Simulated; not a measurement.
# Settings and their price: glassy ZnIn2Ga2O7 (180 atoms)

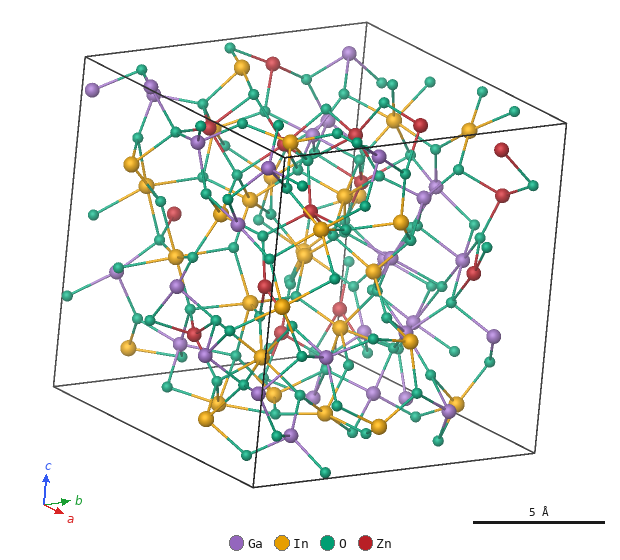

The cell (gallium purple, indium orange, oxygen teal, zinc red). Some periodic images of atoms are drawn too.

Density of this cell: 5.82 g/cm³. The cell holds 180 atoms: 30 Ga, 30 In, 105 O and 15 Zn. Its edges and angles: a = 13.276 Å, b = 13.276 Å, c = 13.276 Å, α = 90.0°, β = 90.0°, γ = 90.0°. 180 atoms (30 Fe, 30 Sc, 105 O, 15 Zn) placed at random at 4.03 g/cm³, melted at 4500 K for 20 ps at fixed volume with the Morse and Coulomb pair potential with partial charges (Pedone, Malavasi, Menziani, Cormack and Segre, J. Phys. Chem. B 110, 11780 (2006)). Quenched from 4500 K to 300 K at 20 K/ps and fixed volume, held 5 ps. Then Fe was replaced by Ga, Sc was replaced by In (the potential has no terms for the new elements, so the cell is a start for a DFT relaxation).

Geometry: as in the input.

Reference run: Kohn-Sham DFT, PBE, PAW (set soft_2), plane waves, cutoff 420 eV, Γ point, fermi-dirac smearing of 0.05 eV.

| Item | Value |
| --- | --- |
| r.m.s. force component | 0.7392 eV/Å |
| pressure | -0.4413 GPa |
| gap (highest filled to lowest empty level) | 0.5527 eV |
| SCF cycles | 11 |
| time | 58 s on 8 threads of Intel Xeon Platinum 8488C (Sapphire Rapids), shared host |

**Question.** The same geometry is run again with each of these changes. How far do the results move, and how long does each run take?
- support functions low
- cutoff 500 eV
- dispersion D3(BJ)+ATM
- functional BLYP
- cutoff 350 eV
- accuracy high

Each row is set against the plane-wave reference (Kohn-Sham DFT, PBE, PAW (set soft_2), plane waves; r.m.s. force component 0.739 eV/Å). Energies are set beside the reference only for runs with its functional, potentials and electron count. The program adds a Pulay correction for the finite basis to its stress, so pressure follows the cutoff otherwise than in a code without one. Times are for 8 threads of Intel Xeon Platinum 8488C (Sapphire Rapids), shared host. The reference's time includes grids, which some other runs skip.

```csv
run,"Δ force, r.m.s. (meV/Å)",share of r.m.s. force (%),Δ energy (meV/atom),Δ pressure (GPa),Δ gap (eV),cycles,time,host memory (GiB)
reference,-,-,-,-,-,11,58 s,5.4
support functions low,1.33,0.180,-5.89,-0.0106,0.0016,14,2.8 min,6.0
cutoff 500 eV,1.11,0.150,-4.42,-0.0127,0.0013,11,80 s,6.8
dispersion D3(BJ)+ATM,6.63,0.897,-,-2.14,0,11,51 s,5.4
functional BLYP,52.5,7.10,-,4.36,0.0358,12,46 s,5.4
cutoff 350 eV,12.1,1.64,53.2,-0.0891,-0.0081,11,35 s,4.5
accuracy high,0.005,7.0e-4,0,0,0,13,48 s,5.7
```

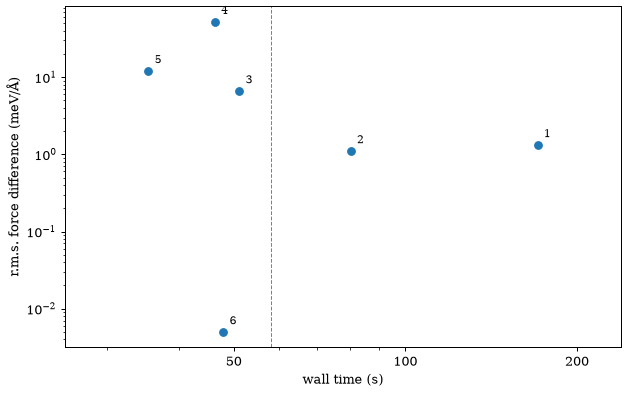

Force difference from the reference against wall time; the dashed line marks the reference's time. Points: 1 support functions low; 2 cutoff 500 eV; 3 dispersion D3(BJ)+ATM; 4 functional BLYP; 5 cutoff 350 eV; 6 accuracy high.

Among the changes of functional, dispersion, potentials or spin set against this reference, functional BLYP moves the forces most, by 52 meV/Å r.m.s. (7.1 %). Among numerical settings the force difference runs from 0.005 meV/Å (accuracy high) to 12 meV/Å (cutoff 350 eV). At 180 atoms the run with support functions low takes roughly 2.9 times the time of plane waves (whose run also made extra analyses, so the like-for-like ratio is larger), in 14 SCF cycles against 11. Differences between support functions and plane waves include what basis error the plane-wave run still has. 

[Logs are printed without paths, hosts, clocks, repeated set-up lines and the standing remarks that a program may print on its own settings, such as how far it seeks lower states.]

[Hosts, paths, dates, database ids (printed as entryN), source tags and the programs' standing remarks are cut or masked in the printed files.]
